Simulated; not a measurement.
Run report: Nb₂O₂ (charge +1), single-point calculation

Nb₂O₂, charge +1, multiplicity 2, computed with UKS PBE0-D4/def2-SVP.

The geometry comes from this level: r2SCAN-D4/def2-TZVP.

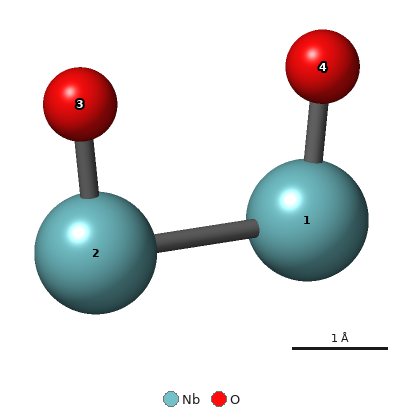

**Figure 1.** The structure (ball-and-stick view, seen at a tilt; atoms are numbered from 1 in the order of the input). Sticks mark near contacts. Bond lengths as drawn: Nb–Nb 2.57 Å and Nb–O 1.66 Å.

### The input
```yaml
crystal:
  periodic: [false, false, false]
  atoms:
    - {symbol: Nb, position_ang: [-0.431993, -0.797936, -1.228215]}
    - {symbol: Nb, position_ang: [1.060773, 1.062691, -0.275273]}
    - {symbol: O, position_ang: [0.540424, 0.933037, 1.297368]}
    - {symbol: O, position_ang: [-1.169214, -1.197792, 0.206120]}
basis:
  gaussian: {orbitals: def2-SVP, initial_orbitals: start.molden}
total_charge: 1
magnetization: {spin_polarized: true, initial_magnetization: 1}
hamiltonian: {xc: pbe0, dispersion: d4}
output: {orbitals: {seedname: orbitals}}
```

Launch command:
```bash
dft run in.yaml --threads 4 --pin off --events-out ev --progress --plain --max-ram 3916MiB
```

### The program's output
```
Functional definition: PBE0
  name "PBE0"
  cite "Adamo & Barone, J. Chem. Phys. 110, 6158 (1999) doi:10.1063/1.478522"
  cite "Perdew, Burke & Ernzerhof, Phys. Rev. Lett. 77, 3865 (1996) doi:10.1103/PhysRevLett.77.3865"
  parent pbe
  parameter a = 0.25
  parameter kappa = 0.804
  parameter beta = 0.06672455060314922
  exchange = (1 - a)*pbe_x(kappa = kappa, mu = beta*pi^2/3) + a*exact_x
  correlation = pbe_c(beta = beta)
912 factors; integrals over basis functions are off by at most 8.9e-4 eV
mean field evaluation 1: about -7126.7711 eV, gradient 9.3e1 eV
mean field evaluation 2: about -7144.8268 eV, gradient 2.5e1 eV
mean field evaluation 4: about -7170.6358 eV, gradient 1.2e1 eV
mean field evaluation 8: about -7178.0739 eV, gradient 3.7e0 eV
mean field evaluation 16: about -7178.6356 eV, gradient 2.7e-2 eV
mean field evaluation 32: about -7178.4835 eV, gradient 5.6e-1 eV
mean field evaluation 64: about -7178.5363 eV, gradient 7.1e-1 eV
mean field -7178.63567664 eV, -263.8099952625 hartree, gradient 3.7e-6 eV, S^2 0.936631; 7 other end points of the search recorded, 0 dependent functions left out
reference -7178.63572292 eV, -263.8099969632 hartree; 21, 20 occupied and 69, 70 virtual orbitals, 912 factors
Total energy: -7178.75418215 eV, -263.8143502598 hartree
```

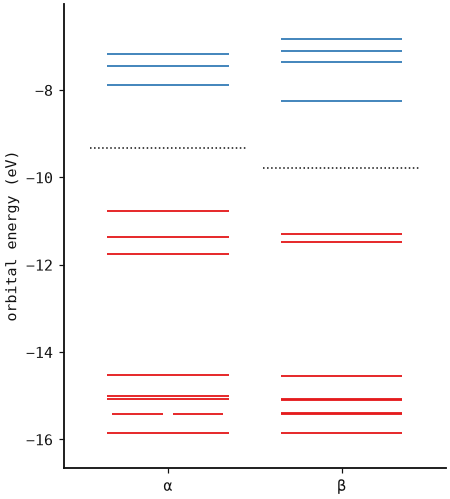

**Figure 2.** Orbital energies near the frontier for α and β spins; the dotted line parts filled from empty levels, and levels within 0.02 eV of each other stand side by side. α: highest filled −10.76 eV, lowest empty −7.89 eV, 2.87 eV apart; β: highest filled −11.31 eV, lowest empty −8.26 eV, 3.05 eV apart.

### Summary

```json
{"quantity": "outcome", "value": "converged"}
{"quantity": "total energy", "value": "−7178.7542 eV"}
{"quantity": "mean-field energy", "value": "−7178.6357 eV"}
{"quantity": "dispersion energy", "value": "−0.1185 eV"}
{"quantity": "⟨S²⟩", "value": "0.937"}
{"quantity": "SCF solution under orbital rotations", "value": "stable"}
{"quantity": "HOMO (either spin)", "value": "−10.76 eV"}
{"quantity": "LUMO (either spin)", "value": "−8.26 eV"}
{"quantity": "hardware", "value": "4 threads of Arm Neoverse V2, 95 GiB of memory available, shared host"}
{"quantity": "wall time", "value": "11 s (CPU time 40 s)"}
{"quantity": "peak memory", "value": "0.26 GiB"}
```

⟨S²⟩ is 0.94 against 0.75 for a pure state: the solution is spin-contaminated.
